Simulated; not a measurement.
# CoNiSe2: magnetic order and moments

Aim, for CoNiSe2: make a base run at the listed cell, then find which magnetic order is lowest.

Method: DFT PBEsol, scalar-relativistic, plane waves, PAW.

### Step 1. The starting structure

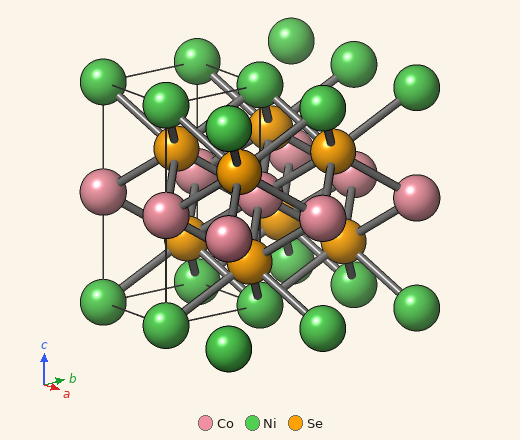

Start, viewed slightly off an axis; cobalt pink, nickel green, selenium orange. 2×2×1 cells are drawn. Atoms on the faces are drawn again on the opposite ones.

Structure file:

```xyz
4
Lattice="3.6547 0.0000 0.0000 -1.8273 3.1650 0.0000 0.0000 0.0000 5.1716" Properties=species:S:1:pos:R:3 pbc="T T T"
Co    0.0000    0.0000    2.5858
Ni    0.0000    0.0000    0.0000
Se    0.0000    2.1100    1.3617
Se    1.8273    1.0550    3.8100
```

The structure comes from the Materials Project (structure only); it is used as listed.

### Step 2. Quick check of gap, pressure and forces

input.yaml reads:

```yaml
crystal:
  lattice:
    - [3.6546677139, 0.0, 0.0]
    - [-1.8273338569, 3.1650350826, 0.0]
    - [0.0, 0.0, 5.171631]
  atoms:
    - { symbol: Co, position: [0.0, 0.0, 0.5], spin: 3.0 }
    - { symbol: Ni, position: [0.0, 0.0, 0.0], spin: 2.0 }
    - { symbol: Se, position: [0.33333333, 0.66666667, 0.263294] }
    - { symbol: Se, position: [0.66666667, 0.33333333, 0.736706] }
basis:
  ecutwfc: 420
kpoints:
  mp_grid: { grid: [6, 6, 4] }
hamiltonian:
  xc: pbesol
scf:
  occupations: { method: gaussian, width: 0.1 }
output:
  forces: true
  stress: true
  eigenvalues: true
  populations: true
magnetization:
  spin_polarized: true
```

On the command line:

```console
dft run input.yaml --threads 1 --pin off --max-ram 2560MiB --backend cpu --events-out ev --progress --plain --runs-dir out
```

Standard output (excerpt; [...] marks lines left out):

```text
Warning: RAYON_NUM_THREADS=1 ignored (pool sized by the plan → 1); use --threads N
[...]
Pseudopotentials: kind: paw
Pseudopotential: Co, paw, valence charge 17, recommended cutoff 420 eV (normal), Co.paw
Pseudopotential: Ni, paw, valence charge 18, recommended cutoff 420 eV (normal), Ni.paw
Pseudopotential: Se, paw, valence charge 16, recommended cutoff 420 eV (normal), Se.paw
Functional definition: PBEsol
[...]
Crystal: 4 atoms, lattice volume = 59.821 Å³
Basis set: ecut = 420 eV, 1157 PW (Γ), exchange–correlation on 50×50×72 points (8 copies of the dense FFT grid, shifted against one another)
Bands: 44, of which v1, the nominal top of the filled ones, is band 34 counted from 1 (33 counted from 0)
Symmetry: 12 space group operations
Space group: P-3m1 (ITA 164), of the structure as read, at distance tolerance 3.9e-5 Å
Magnetic group: BNS 164.85 (UNI 1315), of the structure as read, at distance tolerance 3.9e-5 Å
k-points: 24 of 144
[...]
Starting moments: Σ|m| = 5 μB on 2 of 4 sites
[...]
SCF iter   1: F=—  HF=-21744.557359 eV  |F-HF|=—  |Δ(HF+E_count)|=         —  Δρ=1.40e-1 (↑1.32e-1 ↓1.40e-1)  dr2=6.68e-1  dr2_m=9.91e0  M=1.607 μB ∫|m|=1.727 μB  β_m=0.30  ethr=9.91e-4  ⟨swp⟩=1.2  Hψ=9902  notcnv=0
[...]
spin=Collinear: Kerker preconditioning applied to the charge; magnetization (m = ρ↑ − ρ↓) channel mixes plain (no charge-response kernel on spin).
[...]
SCF iter  17: F=-21747.342051 eV  HF=-21747.342051 eV  |F-HF|=3.86e-10  |Δ(HF+E_count)|=  1.02e-10  Δρ=5.55e-7 (↑4.59e-7 ↓5.55e-7)  dr2=4.50e-10  dr2_m=3.26e-12  M=-0.000 μB ∫|m|=0.000 μB  ethr=5.87e-12  ⟨swp⟩=7.5  Hψ=8292  notcnv=0
[...]
WARN: the starting moments were not kept: the SCF closed with an absolute magnetisation of 8.0e-6 μB, where they sum to 5 μB in size (2 sites). That is at most 0.1 of that sum. Measured as dr2_m measures the in/out step, that magnetisation stands 6.9e-11 eV from none, at or under the [...]
SCF converged after 17 iterations
Magnetization: -0.0000 μB (33.5000 up, 33.5000 down)
Absolute magnetization: 0.0000 μB (∫|ρ↑−ρ↓|, with the PAW one-centre terms)
Spin contamination: 0.0000 ħ² per cell (⟨S²⟩ above its minimum at these occupations)
Per-site moments (μB) at R_I (Å): [(-1.973736241233094e-8, 1.0062596415448248), (-4.753953626943936e-6, 1.035885573377796), (-5.610629167361784e-7, 1.006259641544825), (-5.610629168549679e-7, 1.0062596415448248)]
Free energy (F): -21747.342051 eV
[...]
E sigma→0 (E₀):  -21747.331931 eV
Entropy (-TS):   -0.020240 eV (-5.060 meV/atom)
Fermi energy:    14.654952 eV
[...]
--- Forces (eV/Å), atoms counted from 1 ---
  atom   1  Co     0.00000000    -0.00000000     0.00000000
  atom   2  Ni     0.00000000     0.00000000     0.00000000
  atom   3  Se     0.00000000    -0.00000000    -0.01624386
  atom   4  Se     0.00000000     0.00000000     0.01624386
[...]
--- Stress (GPa, compression-positive) ---
       -5.298272       0.000000      -0.000000
        0.000000      -5.298272      -0.000000
       -0.000000      -0.000000      -5.400671
  P = ⅓ Tr σ = -5.3324 GPa (-53.324 kbar)
--- Band table (eV; the first three rows and the last of 48) ---
[...]
--- Löwdin populations: 4 sites ---
  site symbol       q [e]    m [muB]
     0     Co     16.5901     0.0000
     1     Ni     17.5035    -0.0000
     2     Se     16.2313    -0.0000
     3     Se     16.2313    -0.0000
  spilling = 0.006625 (of n_electrons = 67.000000)
```

Wall time 18 s (1 thread of Arm Neoverse V1, shared host); peak memory 0.44 GiB.

By site:

```tsv
atom	Löwdin electrons
Co1	16.59
Ni2	17.50
Se3	16.23
Se4	16.23
```

The Löwdin counts miss 0.44 of the 67 electrons, which the atomic orbitals do not span, so they are no charges.

The probe gives pressure -5.3 GPa, largest force 0.02 eV/Å, gap on this mesh none (metal). The gap decides the next run's mesh: 12×12×8 points.

### Step 3. The base run, for reference

input.yaml reads:

```yaml
crystal:
  lattice:
    - [3.6546677139, 0.0, 0.0]
    - [-1.8273338569, 3.1650350826, 0.0]
    - [0.0, 0.0, 5.171631]
  atoms:
    - { symbol: Co, position: [0.0, 0.0, 0.5] }
    - { symbol: Ni, position: [0.0, 0.0, 0.0] }
    - { symbol: Se, position: [0.33333333, 0.66666667, 0.263294] }
    - { symbol: Se, position: [0.66666667, 0.33333333, 0.736706] }
basis:
  ecutwfc: 420
kpoints:
  mp_grid: { grid: [12, 12, 8] }
hamiltonian:
  xc: pbesol
scf:
  occupations: { method: gaussian, width: 0.1 }
output:
  forces: true
  stress: true
  eigenvalues: true
  populations: true
```

On the command line:

```console
dft run input.yaml --threads 1 --pin off --max-ram 2560MiB --backend cpu --events-out ev --progress --plain --runs-dir out
```

Standard output (excerpt; [...] marks lines left out):

```text
Warning: RAYON_NUM_THREADS=1 ignored (pool sized by the plan → 1); use --threads N
[...]
[... 5 set-up lines as earlier in the session ...]
[...]
Crystal: 4 atoms, lattice volume = 59.821 Å³
Basis set: ecut = 420 eV, 1157 PW (Γ), exchange–correlation on 50×50×72 points (8 copies of the dense FFT grid, shifted against one another)
Bands: 41, of which v1, the nominal top of the filled ones, is band 34 counted from 1 (33 counted from 0)
[... 2 set-up lines as earlier in the session ...]
k-points: 131 of 1152
[...]
SCF converged after 8 iterations
Free energy (F): -21747.349894 eV
[...]
E sigma→0 (E₀):  -21747.340924 eV
Entropy (-TS):   -0.017941 eV (-4.485 meV/atom)
Fermi energy:    14.679008 eV
[...]
--- Forces (eV/Å), atoms counted from 1 ---
  atom   1  Co     0.00000000     0.00000000     0.00000000
  atom   2  Ni    -0.00000000     0.00000000     0.00000000
  atom   3  Se     0.00000000    -0.00000000     0.00083462
  atom   4  Se     0.00000000     0.00000000    -0.00083462
[...]
--- Stress (GPa, compression-positive) ---
       -5.279407       0.000000      -0.000000
        0.000000      -5.279407      -0.000000
       -0.000000      -0.000000      -5.748758
  P = ⅓ Tr σ = -5.4359 GPa (-54.359 kbar)
--- Band table (eV; the first three rows and the last of 131) ---
[...]
--- Löwdin populations: 4 sites ---
  site symbol       q [e]
     0     Co     16.5906
     1     Ni     17.5036
     2     Se     16.2313
     3     Se     16.2313
  spilling = 0.006616 (of n_electrons = 67.000000)
```

Run time: 22 s. Hardware: 1 thread of Arm Neoverse V1, shared host; peak memory 0.51 GiB.

Site by site:

```tsv
atom	Löwdin electrons
Co1	16.59
Ni2	17.50
Se3	16.23
Se4	16.23
```

The Löwdin counts miss 0.44 of the 67 electrons, which the atomic orbitals do not span, so they are no charges.

Read-out: -5436.8352 eV/atom at zero smearing, pressure -5.44 GPa and no gap on the mesh.

### Step 4. Magnetic start: large parallel starting moments

input.yaml reads:

```yaml
crystal:
  lattice:
    - [3.6546677139, 0.0, 0.0]
    - [-1.8273338569, 3.1650350826, 0.0]
    - [0.0, 0.0, 5.171631]
  atoms:
    - { symbol: Co, position: [0.0, 0.0, 0.5], spin: 4.5 }
    - { symbol: Ni, position: [0.0, 0.0, 0.0], spin: 3.5 }
    - { symbol: Se, position: [0.3333333333, 0.6666666667, 0.263294] }
    - { symbol: Se, position: [0.6666666667, 0.3333333333, 0.736706] }
basis:
  ecutwfc: 420
kpoints:
  mp_grid: { grid: [12, 12, 8] }
hamiltonian:
  xc: pbesol
scf:
  occupations: { method: gaussian, width: 0.1 }
  lower_state_search: "off"
output:
  forces: true
  stress: true
  eigenvalues: true
  populations: true
magnetization:
  spin_polarized: true
```

On the command line:

```console
dft run input.yaml --threads 1 --pin off --max-ram 2560MiB --backend cpu --events-out ev --progress --plain --runs-dir out
```

Standard output (excerpt; [...] marks lines left out):

```text
Warning: RAYON_NUM_THREADS=1 ignored (pool sized by the plan → 1); use --threads N
[...]
[... 5 set-up lines as earlier in the session ...]
[...]
Crystal: 4 atoms, lattice volume = 59.821 Å³
Basis set: ecut = 420 eV, 1157 PW (Γ), exchange–correlation on 50×50×72 points (8 copies of the dense FFT grid, shifted against one another)
Bands: 45, of which v1, the nominal top of the filled ones, is band 34 counted from 1 (33 counted from 0)
[... 2 set-up lines as earlier in the session ...]
Magnetic group: BNS 164.85 (UNI 1315), of the structure as read, at distance tolerance 3.9e-5 Å
k-points: 131 of 1152
[...]
Starting moments: Σ|m| = 8 μB on 2 of 4 sites
[...]
WARN: the starting moments were not kept: the SCF closed with an absolute magnetisation of 2.5e-6 μB, where they sum to 8 μB in size (2 sites). That is at most 0.1 of that sum. Measured as dr2_m measures the in/out step, that magnetisation stands 7.4e-12 eV from none, at or under the [...]
Per-site moments (μB) at R_I (Å): [(7.723052775264755e-8, 1.0062596415448248), (-1.5793720739438955e-6, 1.035885573377796), (-1.362827794002156e-7, 1.006259641544825), (-1.362827791552271e-7, 1.0062596415448248)]
Free energy (F): -21747.349894 eV
[...]
E sigma→0 (E₀):  -21747.340924 eV
Entropy (-TS):   -0.017941 eV (-4.485 meV/atom)
Fermi energy:    14.678981 eV
[...]
--- Forces (eV/Å), atoms counted from 1 ---
  atom   1  Co     0.00000000     0.00000000     0.00000000
  atom   2  Ni     0.00000000     0.00000000     0.00000000
  atom   3  Se     0.00000000    -0.00000000     0.00083873
  atom   4  Se     0.00000000     0.00000000    -0.00083873
[...]
--- Stress (GPa, compression-positive) ---
       -5.279322       0.000000      -0.000000
        0.000000      -5.279322      -0.000000
       -0.000000      -0.000000      -5.748741
  P = ⅓ Tr σ = -5.4358 GPa (-54.358 kbar)
--- Band table (eV; the first three rows and the last of 262) ---
[...]
--- Löwdin populations: 4 sites ---
  site symbol       q [e]    m [muB]
     0     Co     16.5906     0.0000
     1     Ni     17.5036    -0.0000
     2     Se     16.2312    -0.0000
     3     Se     16.2312    -0.0000
  spilling = 0.006616 (of n_electrons = 67.000000)
```

It took 1.8 min on 1 thread of Arm Neoverse V1, shared host; peak memory 0.69 GiB.

Read-out: -5436.8352 eV/atom at zero smearing, pressure -5.44 GPa and no gap on the mesh. The moments have vanished. The log warns that the starting moments were lost.

### Step 5. Start: ferrimagnetic in the cell, signs +-

Changes to input.yaml since step 4:

```diff
@@ -6,4 +6,4 @@
   atoms:
-    - { symbol: Co, position: [0.0, 0.0, 0.5], spin: 4.5 }
-    - { symbol: Ni, position: [0.0, 0.0, 0.0], spin: 3.5 }
+    - { symbol: Co, position: [0.0, 0.0, 0.5], spin: 3.0 }
+    - { symbol: Ni, position: [0.0, 0.0, 0.0], spin: -2.0 }
     - { symbol: Se, position: [0.3333333333, 0.6666666667, 0.263294] }
```

On the command line:

```console
dft run input.yaml --threads 1 --pin off --max-ram 2560MiB --backend cpu --events-out ev --progress --plain --runs-dir out
```

Standard output (excerpt; [...] marks lines left out):

```text
Warning: RAYON_NUM_THREADS=1 ignored (pool sized by the plan → 1); use --threads N
[...]
[... 5 set-up lines as earlier in the session ...]
[...]
Crystal: 4 atoms, lattice volume = 59.821 Å³
Basis set: ecut = 420 eV, 1157 PW (Γ), exchange–correlation on 50×50×72 points (8 copies of the dense FFT grid, shifted against one another)
Bands: 44, of which v1, the nominal top of the filled ones, is band 34 counted from 1 (33 counted from 0)
[... 2 set-up lines as earlier in the session ...]
Magnetic group: BNS 164.85 (UNI 1315), of the structure as read, at distance tolerance 3.9e-5 Å
k-points: 131 of 1152
[...]
Starting moments: Σ|m| = 5 μB on 2 of 4 sites
[...]
WARN: the starting moments were not kept: the SCF closed with an absolute magnetisation of 2.6e-5 μB, where they sum to 5 μB in size (2 sites). That is at most 0.1 of that sum. Measured as dr2_m measures the in/out step, that magnetisation stands 7.0e-10 eV from none, at or under the [...]
Per-site moments (μB) at R_I (Å): [(-1.0140756482049707e-5, 1.0062596415448248), (-1.179566924257295e-5, 1.035885573377796), (-1.0124530522599938e-6, 1.006259641544825), (-1.0124530523698427e-6, 1.0062596415448248)]
Free energy (F): -21747.349894 eV
[...]
E sigma→0 (E₀):  -21747.340924 eV
Entropy (-TS):   -0.017941 eV (-4.485 meV/atom)
Fermi energy:    14.678973 eV
[...]
--- Forces (eV/Å), atoms counted from 1 ---
  atom   1  Co     0.00000000    -0.00000000     0.00000000
  atom   2  Ni     0.00000000     0.00000000     0.00000000
  atom   3  Se    -0.00000000     0.00000000     0.00084658
  atom   4  Se     0.00000000     0.00000000    -0.00084658
[...]
--- Stress (GPa, compression-positive) ---
       -5.279289       0.000000      -0.000000
        0.000000      -5.279289      -0.000000
       -0.000000      -0.000000      -5.748695
  P = ⅓ Tr σ = -5.4358 GPa (-54.358 kbar)
--- Band table (eV; the first three rows and the last of 262) ---
[...]
--- Löwdin populations: 4 sites ---
  site symbol       q [e]    m [muB]
     0     Co     16.5906    -0.0000
     1     Ni     17.5036    -0.0000
     2     Se     16.2312    -0.0000
     3     Se     16.2312    -0.0000
  spilling = 0.006616 (of n_electrons = 67.000000)
```

Wall time 91 s (1 thread of Arm Neoverse V1, shared host); peak memory 0.7 GiB.

Read-out: -5436.8352 eV/atom at zero smearing, pressure -5.44 GPa and no gap on the mesh. The moments have vanished. The log warns that the starting moments were lost.

### Step 6. Which state is lowest

All runs keep the base geometry. Signs run over the atoms with starting moments. Energies are extrapolated to zero smearing. The moments by site are integrated in spheres around the atoms, sized by the neighbour distance.

```tsv
start	ends	energy above the lowest (meV/atom)	site moments (μB)	gap on the mesh (eV)	pressure (GPa)	CPU time
no spin	non-magnetic (imposed)	0.00	none	metal	-5.4	22 s
large parallel starting moments	non-magnetic	0.00	none over 0.05	metal	-5.4	1.8 min
ferrimagnetic in the cell, signs +-	non-magnetic	0.00	none over 0.05	metal	-5.4	91 s
```

### Step 7. Results

```
      quantity                                                           value
      base run  pressure -5.4 GPa, largest force 0.00 eV/Å, no gap on the mesh
magnetic state                       non-magnetic from all starts in the table
```

In words: No start in the table keeps a moment.
